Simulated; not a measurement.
Single-point calculation of LuAl₂Ni (part 1 of 2)

LuAl₂Ni (Cmcm, 8 atoms in the cell), computed with DFT PBEsol, scalar-relativistic, plane waves, PAW, spin-polarised.

The structure derives from a Materials Project entry. Figures and captions count atoms from 1; the log counts them from 0 in places.

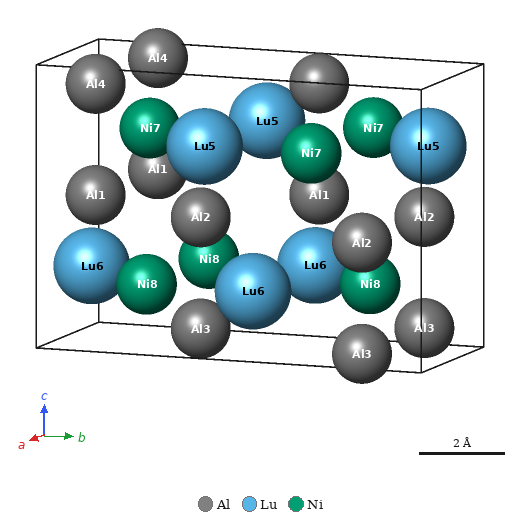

The input geometry (spheres-only view of the cell 2 times as large as that of the calculation, set on its symmetry axes, seen slightly off an axis; atoms are numbered from 1 in the order of the input). An atom can appear more than once, as a periodic image.

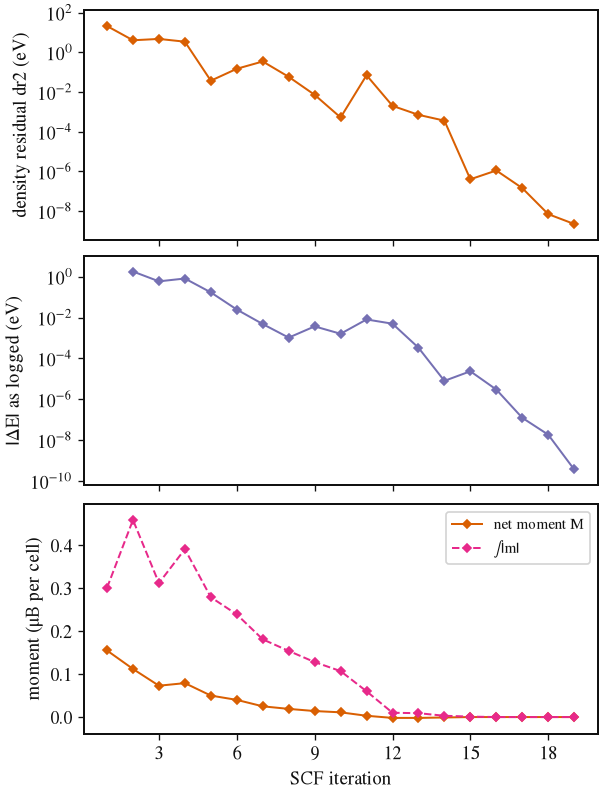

Convergence of the self-consistent field: density residual dr2, size of the energy change and magnetic moment against the SCF iteration. The residual falls unevenly and jumps up by a factor of two or more 4 times on the way down. The net moment goes from 0.2 to 0.0 μB per cell, and ∫|m| falls to zero.

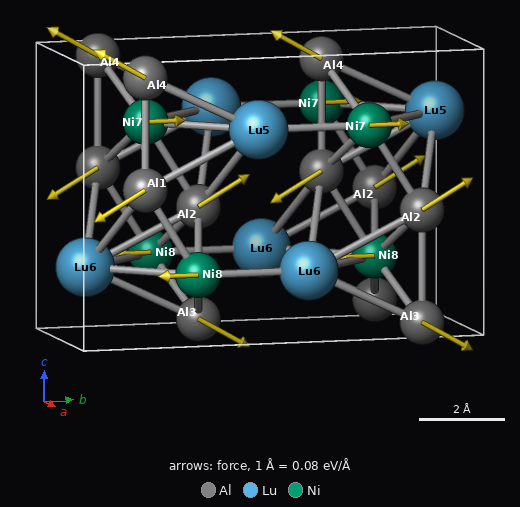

Forces on the atoms as yellow arrows (ball-and-stick view of the cell 2 times as large as that of the calculation, set on its symmetry axes, seen slightly off an axis; atoms are numbered from 1 in the order of the input). The largest act on all 4 Al atoms (0.12 eV/Å); Ni7, Ni8 (0.08 eV/Å). The geometry is not a stationary point of this energy.

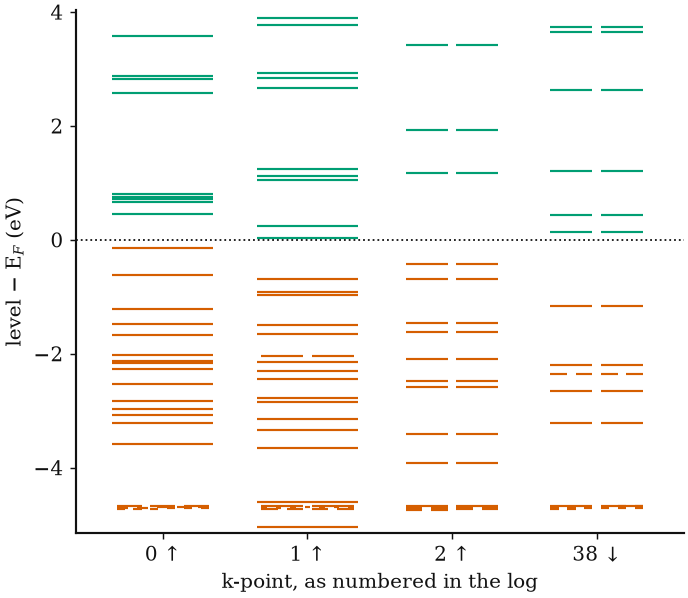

Kohn–Sham levels near the Fermi level (dotted) at the few k-points that the log prints; levels within 0.02 eV of each other stand side by side. The system is metallic on the full mesh.

The input that produced these results follows, with the program's output.

The input:
```yaml
crystal:
  lattice:
    - [2.01533512, -4.92154648, 0.0]
    - [2.01533512, 4.92154648, 0.0]
    - [0.0, 0.0, 6.8269633]
  atoms:
    - { symbol: Al, position: [0.84607065, 0.15392935, 0.55371786] }
    - { symbol: Al, position: [0.15392935, 0.84607065, 0.44628214] }
    - { symbol: Al, position: [0.15392935, 0.84607065, 0.05371786] }
    - { symbol: Al, position: [0.84607065, 0.15392935, 0.94628214] }
    - { symbol: Lu, position: [0.56286125, 0.43713875, 0.75] }
    - { symbol: Lu, position: [0.43713875, 0.56286125, 0.25] }
    - { symbol: Ni, position: [0.28614452, 0.71385548, 0.75], spin: 0.8 }
    - { symbol: Ni, position: [0.71385548, 0.28614452, 0.25], spin: 0.8 }
basis:
  ecutwfc: 420
kpoints:
  mp_grid: { grid: [6, 6, 4] }
hamiltonian:
  xc: pbesol
scf:
  occupations: { method: gaussian, width: 0.1 }
  lower_state_search: "off"
output:
  forces: true
  stress: true
  eigenvalues: true
  populations: true
magnetization:
  spin_polarized: true
```

Launched with:
```bash
dft run input.yaml --threads 8 --pin off --max-ram 14336MiB --backend cpu --events-out ev --progress --plain --runs-dir out
```

The program's output:
```
Lu: projections on atomic orbitals take those of the free atom [Kr 4d10] 4f14 5s2 5p6 5d1 6s2, of charge +0.00 (hamiltonian.pseudopotentials.projection_atoms); the dataset's partial waves leave at most 5.1e-5 of an orbital's norm unspanned inside its sphere
Engine: dft, x86_64-unknown-linux-gnu
Pseudopotentials: kind: paw
Pseudopotential: Al, paw, valence charge 3, recommended cutoff 420 eV (normal), Al.paw
Pseudopotential: Lu, paw, valence charge 25, recommended cutoff 420 eV (normal), Lu.paw
Pseudopotential: Ni, paw, valence charge 18, recommended cutoff 420 eV (normal), Ni.paw
Functional definition: PBEsol
  exchange = pbesol_x
  correlation = pbesol_c
Crystal: 8 atoms, lattice volume = 135.427 Å³
Basis set: ecut = 420 eV, 2641 PW (Γ), exchange–correlation on 72×72×96 points (8 copies of the dense FFT grid, shifted against one another)
Bands: 60, of which v1, the nominal top of the filled ones, is band 49 counted from 1 (48 counted from 0)
Symmetry: 8 space group operations
Space group: Cmcm (ITA 63), of the structure as read, at distance tolerance 5.1e-5 Å
Magnetic group: BNS 63.457 (UNI 555), of the structure as read, at distance tolerance 5.1e-5 Å
k-points: 39 of 144
Non-local potential: Al, projectors of the file, l = 0: 2, l = 1: 2, l = 2: 1
Non-local potential: Lu, projectors of the file, l = 0: 3, l = 1: 2, l = 2: 2, l = 3: 3
Non-local potential: Ni, projectors of the file, l = 0: 3, l = 1: 2, l = 2: 3, l = 3: 1
PAW form: soft (Blöchl's): semilocal exchange-correlation on the pseudo side does not see the compensation charge
PAW frozen core: Al, regenerated for the run's functional, and the local potential with it (the file was generated under x = pbe(κ = 0.804, μ = 0.2195149727645171), c = pbe(β = 0.06672455060314922))
PAW frozen core: Lu, regenerated for the run's functional, and the local potential with it (the file was generated under x = pbe(κ = 0.804, μ = 0.2195149727645171), c = pbe(β = 0.06672455060314922))
PAW frozen core: Ni, regenerated for the run's functional, and the local potential with it (the file was generated under x = pbe(κ = 0.804, μ = 0.2195149727645171), c = pbe(β = 0.06672455060314922))
PAW one-centre angular grid: Al, 110 points (default); XC on 64 Gauss nodes
PAW one-centre angular grid: Lu, 590 points (default); XC on 64 Gauss nodes
PAW one-centre angular grid: Ni, 590 points (default); XC on 64 Gauss nodes
Initial density: superposition of atomic densities (chi_scale 0.1, normalization cell)
Starting moments: Σ|m| = 1.6 μB on 2 of 8 sites
Initial wavefunctions: pseudopotential atomic-orbital guess
Functional: x = pbesol(κ = 0.804, μ = 0.12345679012345678), c = pbesol(β = 0.046)
```

The PBEsol single point behind this (8 atoms in its input) took 3.4 s (wall time) on 8 threads of AMD EPYC 9R45 (Zen 5), with a peak memory of 1.1 GiB. The host was shared, so the time is rough. The program was a development build.
